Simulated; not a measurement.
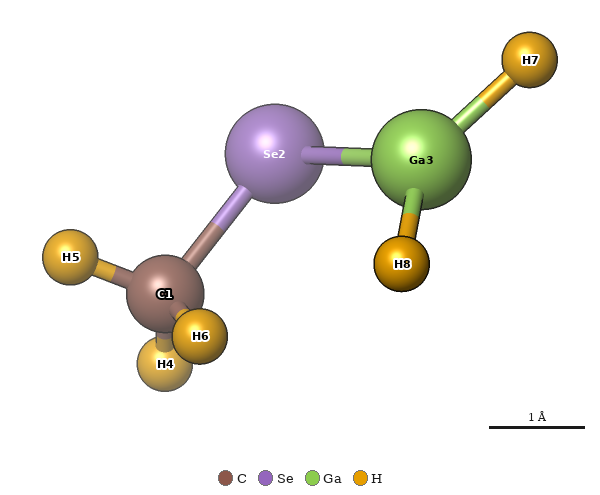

*The starting structure (ball-and-stick view, seen at a tilt; atoms are numbered from 1 in the order of the input). Sticks mark near contacts.*

Bond lengths as drawn: C–H 1.09 Å, C–Se 1.96 Å, Ga–H 1.56 to 1.57 Å and Ga–Se 2.31 Å.

## Molecular dynamics, with input and output: CH5GaSe (part 1 of 2)

- system: CH5GaSe
- method: UKS PBE-d4/def2-SVP

The geometry comes from this level: PBE0-D4/def2-TZVP. Figures and captions count atoms from 1; the log counts them from 0 in places.

## Input
```yaml
crystal:
  periodic: [false, false, false]
  atoms:
    - {symbol: C, position_ang: [-0.888659, 1.129451, -0.188497]}
    - {symbol: Se, position_ang: [1.055709, 0.879033, -0.164412]}
    - {symbol: Ga, position_ang: [1.165912, -1.390229, 0.231263]}
    - {symbol: H, position_ang: [-1.171313, 1.528281, -1.160450]}
    - {symbol: H, position_ang: [-1.153095, 1.837503, 0.594058]}
    - {symbol: H, position_ang: [-1.393457, 0.181207, -0.016121]}
    - {symbol: H, position_ang: [2.586928, -2.027465, 0.328393]}
    - {symbol: H, position_ang: [-0.202016, -2.137792, 0.375765]}
basis:
  gaussian: {orbitals: def2-SVP}
magnetization: {spin_polarized: true, initial_magnetization: 0}
hamiltonian: {xc: {name: PBE}, dispersion: d4}
md: {timestep: 0.5 fs, n_steps: 20, ensemble: nvt_langevin, temperature: 500, initial_velocities: maxwell_boltzmann, friction: 0.01, seed: 321}
```

Run on 4 threads of Intel Xeon, 15 GiB of memory available, shared host.

Launch command:
```bash
dft run in.yaml --threads 4 --pin off --events-out ev --progress --plain --max-ram 10444MiB
```

## The program's output
```
Functional definition: PBE
  name "PBE"
  cite "Perdew, Burke & Ernzerhof, Phys. Rev. Lett. 77, 3865 (1996) doi:10.1103/PhysRevLett.77.3865"
  parent pbe
  parameter kappa = 0.804
  parameter beta = 0.06672455060314922
  exchange = pbe_x(kappa = kappa, mu = beta*pi^2/3)
  correlation = pbe_c(beta = beta)
1149 factors; their error is unknown
mean field evaluation 1: about -118805.1608 eV, gradient 4.0e1 eV
mean field evaluation 2: about -118792.8145 eV, gradient 6.1e1 eV
mean field evaluation 4: about -118811.7229 eV, gradient 4.3e0 eV
mean field evaluation 8: about -118811.8545 eV, gradient 1.0e-1 eV
mean field evaluation 16: about -118811.7291 eV, gradient 1.0e-4 eV
mean field -118811.72909089 eV, -4366.2505106079 hartree, gradient 2.5e-5 eV, S^2 0.000000; 0 other end points of the search recorded, 0 dependent functions left out
the calculation of the forces begins
reference -118811.72912825 eV, -4366.2505119806 hartree; 38, 38 occupied and 65, 65 virtual orbitals, 1149 factors
md step     0: t =     0.00 fs  T =   437.5 K  F+E_penalty+E_count = -118811.89681846 eV  E_kin = 0.452410 eV  (29 SCF iters)
these checks for a lower state are left out or cut short: starts, cluster_reference, orbital_swaps, neighbouring_geometries, increment
1149 factors; their error is unknown
mean field -118811.73267717 eV, -4366.2506424011 hartree, gradient 2.4e-5 eV, S^2 0.000000; 0 other end points of the search recorded, 0 dependent functions left out
[... from here on the field's lines of each further geometry are left out, up to the last ...]
md step     1: t =     0.50 fs  T =   409.6 K  F+E_penalty+E_count = -118811.90035488 eV  E_kin = 0.423545 eV  (30 SCF iters, 3 dispersion substeps)
md step     2: t =     1.00 fs  T =   373.1 K  F+E_penalty+E_count = -118811.88879717 eV  E_kin = 0.385806 eV  (29 SCF iters, 3 dispersion substeps)
md step     3: t =     1.50 fs  T =   358.5 K  F+E_penalty+E_count = -118811.86447553 eV  E_kin = 0.370722 eV  (29 SCF iters, 3 dispersion substeps)
md step     4: t =     2.00 fs  T =   342.1 K  F+E_penalty+E_count = -118811.83142583 eV  E_kin = 0.353737 eV  (30 SCF iters, 3 dispersion substeps)
md step     5: t =     2.50 fs  T =   305.2 K  F+E_penalty+E_count = -118811.79432233 eV  E_kin = 0.315629 eV  (30 SCF iters, 3 dispersion substeps)
md step     6: t =     3.00 fs  T =   300.3 K  F+E_penalty+E_count = -118811.75680082 eV  E_kin = 0.310542 eV  (30 SCF iters, 3 dispersion substeps)
md step     7: t =     3.50 fs  T =   252.5 K  F+E_penalty+E_count = -118811.72535688 eV  E_kin = 0.261063 eV  (30 SCF iters, 3 dispersion substeps)
md step     8: t =     4.00 fs  T =   241.5 K  F+E_penalty+E_count = -118811.70400470 eV  E_kin = 0.249712 eV  (30 SCF iters, 3 dispersion substeps)
md step     9: t =     4.50 fs  T =   215.0 K  F+E_penalty+E_count = -118811.69199677 eV  E_kin = 0.222345 eV  (31 SCF iters, 3 dispersion substeps)
md step    10: t =     5.00 fs  T =   226.5 K  F+E_penalty+E_count = -118811.68978504 eV  E_kin = 0.234216 eV  (31 SCF iters, 3 dispersion substeps)
md step    11: t =     5.50 fs  T =   226.5 K  F+E_penalty+E_count = -118811.69773196 eV  E_kin = 0.234212 eV  (31 SCF iters, 3 dispersion substeps)
md step    12: t =     6.00 fs  T =   229.4 K  F+E_penalty+E_count = -118811.71197669 eV  E_kin = 0.237244 eV  (31 SCF iters, 3 dispersion substeps)
md step    13: t =     6.50 fs  T =   257.5 K  F+E_penalty+E_count = -118811.72656082 eV  E_kin = 0.266256 eV  (30 SCF iters, 3 dispersion substeps)
md step    14: t =     7.00 fs  T =   283.2 K  F+E_penalty+E_count = -118811.73527610 eV  E_kin = 0.292853 eV  (30 SCF iters, 3 dispersion substeps)
md step    15: t =     7.50 fs  T =   280.3 K  F+E_penalty+E_count = -118811.73277366 eV  E_kin = 0.289881 eV  (30 SCF iters, 3 dispersion substeps)
md step    16: t =     8.00 fs  T =   260.8 K  F+E_penalty+E_count = -118811.72066485 eV  E_kin = 0.269663 eV  (30 SCF iters, 3 dispersion substeps)
md step    17: t =     8.50 fs  T =   246.3 K  F+E_penalty+E_count = -118811.70380834 eV  E_kin = 0.254661 eV  (30 SCF iters, 3 dispersion substeps)
md step    18: t =     9.00 fs  T =   216.8 K  F+E_penalty+E_count = -118811.68976832 eV  E_kin = 0.224156 eV  (29 SCF iters, 3 dispersion substeps)
md step    19: t =     9.50 fs  T =   208.6 K  F+E_penalty+E_count = -118811.68883801 eV  E_kin = 0.215675 eV  (30 SCF iters, 3 dispersion substeps)
the calculation of the forces begins
reference -118811.53776237 eV, -4366.2434794142 hartree; 38, 38 occupied and 65, 65 virtual orbitals, 1149 factors
1149 factors; their error is unknown
mean field evaluation 192: about -118811.5377 eV, gradient 1.7e-3 eV
mean field -118811.53772489 eV, -4366.2434780371 hartree, gradient 7.8e-6 eV, S^2 0.000000; 1 other end points of the search recorded, 0 dependent functions left out
the calculation of the forces begins
reference -118811.53776237 eV, -4366.2434794142 hartree; 38, 38 occupied and 65, 65 virtual orbitals, 1149 factors
md step    20: t =    10.00 fs  T =   226.0 K  F+E_penalty+E_count = -118811.70463974 eV  E_kin = 0.233659 eV  (30 SCF iters, 3 dispersion substeps)
```

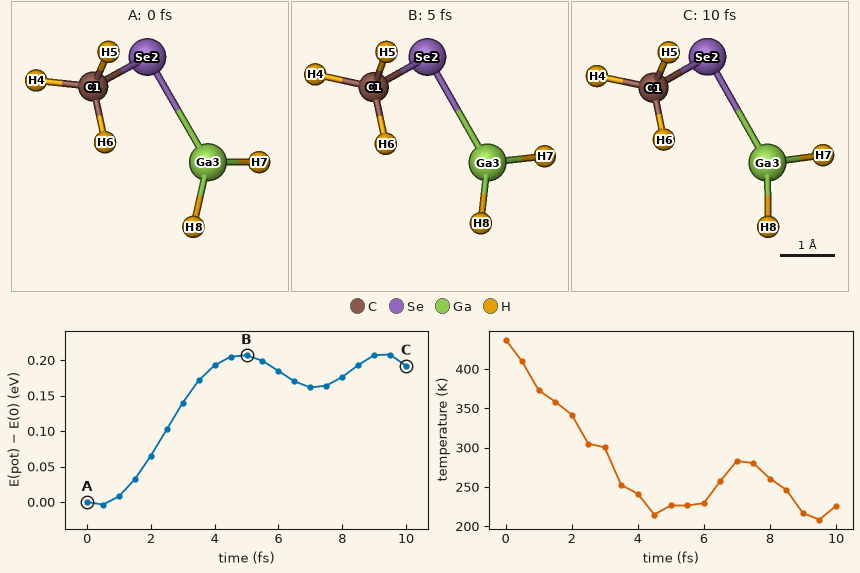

*Frames of the molecular dynamics (ball-and-stick, seen at a tilt) above the curves, on which the letters mark them.*

The trajectory kept here has 21 frames over 10 fs. The temperature starts at 438 K, ranges from 209 to 438 K and averages 242 K over the second half. The potential energy ends 0.192 eV above its first value. After an unweighted best fit of the last frame on the first, the root-mean-square displacement is 0.10 Å, and H8 has moved furthest (0.17 Å).

```
Total energy: -118811.70467721 eV, -4366.2496134217 hartree
Atom 0 at    -0.881548     1.090220    -0.187055 Å, force     0.800916     2.274818     0.033184 eV/Å
Atom 1 at     1.054644     0.878493    -0.189753 Å, force     0.236580    -0.231929    -0.123762 eV/Å
Atom 2 at     1.180255    -1.388642     0.249275 Å, force    -0.410525    -0.281462     0.760931 eV/Å
Atom 3 at    -1.167407     1.562212    -1.127163 Å, force    -0.284689    -0.145744    -0.590521 eV/Å
Atom 4 at    -1.128490     1.829029     0.583309 Å, force     0.055418     0.376011     0.374348 eV/Å
Atom 5 at    -1.446430     0.248025     0.067788 Å, force    -0.998725    -2.145875     0.156622 eV/Å
Atom 6 at     2.647002    -1.898249     0.451174 Å, force     0.132247    -0.162291    -0.166954 eV/Å
Atom 7 at    -0.155533    -2.176382     0.762980 Å, force     0.468778     0.316472    -0.443847 eV/Å
Dipole moment:    -0.273445     0.024524    -0.058128 e Å
```

## Trajectory as extended XYZ (Å, eV, eV/Å), 21 frames, from step=0 to step=20
```
8
Properties=species:S:1:pos:R:3:forces:R:3 step=0 time_fs=0.0 energy=-118811.89682 temperature=437.5
C    -0.8887    1.1295   -0.1885    0.3020  -0.0655   0.0084
Se    1.0557    0.8790   -0.1644    0.3364   0.1669  -0.0325
Ga    1.1659   -1.3902    0.2313   -0.0016  -0.0895   0.0156
H    -1.1713    1.5283   -1.1604   -0.1768   0.2235  -0.5278
H    -1.1531    1.8375    0.5941   -0.1669   0.3911   0.4231
H    -1.3935    0.1812   -0.0161   -0.3050  -0.5025   0.0917
H     2.5869   -2.0275    0.3284    0.1684  -0.0511   0.0072
H    -0.2020   -2.1378    0.3758   -0.1565  -0.0730   0.0144
8
Properties=species:S:1:pos:R:3:forces:R:3 step=1 time_fs=0.5 energy=-118811.90036 temperature=409.6
C    -0.8868    1.1280   -0.1888   -0.0040  -0.2892   0.0103
Se    1.0554    0.8791   -0.1656    0.3387   0.1390  -0.0268
Ga    1.1660   -1.3905    0.2320    0.3693  -0.0867   0.0451
H    -1.1677    1.5423   -1.1599   -0.1636   0.0864  -0.4093
H    -1.1560    1.8382    0.5908   -0.1201   0.4037   0.4456
H    -1.4118    0.1781   -0.0011   -0.0623  -0.1301  -0.0651
H     2.6084   -2.0225    0.3390   -0.0646   0.0392  -0.0207
H    -0.1913   -2.1297    0.3930   -0.2935  -0.1623   0.0207
8
Properties=species:S:1:pos:R:3:forces:R:3 step=2 time_fs=1.0 energy=-118811.88880 temperature=373.1
C    -0.8849    1.1262   -0.1891   -0.3249  -0.4766   0.0377
Se    1.0551    0.8790   -0.1666    0.3419   0.1161  -0.0212
Ga    1.1661   -1.3906    0.2328    0.6903  -0.0739   0.0717
H    -1.1642    1.5555   -1.1598   -0.1499  -0.0558  -0.2819
H    -1.1598    1.8390    0.5882   -0.0641   0.3876   0.4392
H    -1.4289    0.1731    0.0142    0.1834   0.2370  -0.2271
H     2.6278   -2.0169    0.3490   -0.2576   0.1087  -0.0472
H    -0.1813   -2.1225    0.4104   -0.4191  -0.2431   0.0289
8
Properties=species:S:1:pos:R:3:forces:R:3 step=3 time_fs=1.5 energy=-118811.86448 temperature=358.5
C    -0.8832    1.1242   -0.1895   -0.6426  -0.5980   0.0473
Se    1.0548    0.8788   -0.1677    0.3430   0.0979  -0.0155
Ga    1.1663   -1.3907    0.2336    0.9630  -0.0527   0.0967
H    -1.1612    1.5678   -1.1613   -0.1280  -0.2080  -0.1250
H    -1.1648    1.8402    0.5858   -0.0021   0.3533   0.4137
H    -1.4449    0.1677    0.0290    0.4121   0.5634  -0.3826
H     2.6451   -2.0098    0.3590   -0.4130   0.1592  -0.0726
H    -0.1720   -2.1165    0.4282   -0.5322  -0.3149   0.0380
8
Properties=species:S:1:pos:R:3:forces:R:3 step=4 time_fs=2.0 energy=-118811.83143 temperature=342.1
C    -0.8816    1.1218   -0.1900   -0.9475  -0.6127   0.0536
Se    1.0544    0.8786   -0.1689    0.3427   0.0804  -0.0098
Ga    1.1664   -1.3906    0.2344    1.1883  -0.0365   0.1233
H    -1.1584    1.5792   -1.1639   -0.1001  -0.3646   0.0497
H    -1.1702    1.8428    0.5835    0.0696   0.2819   0.3539
H    -1.4603    0.1630    0.0422    0.6120   0.8255  -0.5188
H     2.6607   -2.0022    0.3690   -0.5451   0.1975  -0.0975
H    -0.1640   -2.1117    0.4474   -0.6198  -0.3715   0.0458
8
Properties=species:S:1:pos:R:3:forces:R:3 step=5 time_fs=2.5 energy=-118811.79432 temperature=305.2
C    -0.8800    1.1189   -0.1905   -1.2209  -0.5134   0.0874
Se    1.0541    0.8783   -0.1700    0.3436   0.0634  -0.0041
Ga    1.1665   -1.3905    0.2354    1.3649  -0.0272   0.1503
H    -1.1554    1.5895   -1.1669   -0.0746  -0.5158   0.2157
H    -1.1762    1.8466    0.5817    0.1552   0.1745   0.2564
H    -1.4737    0.1603    0.0550    0.7670   1.0035  -0.6362
H     2.6744   -1.9952    0.3782   -0.6553   0.2265  -0.1210
H    -0.1576   -2.1078    0.4674   -0.6800  -0.4116   0.0515
```
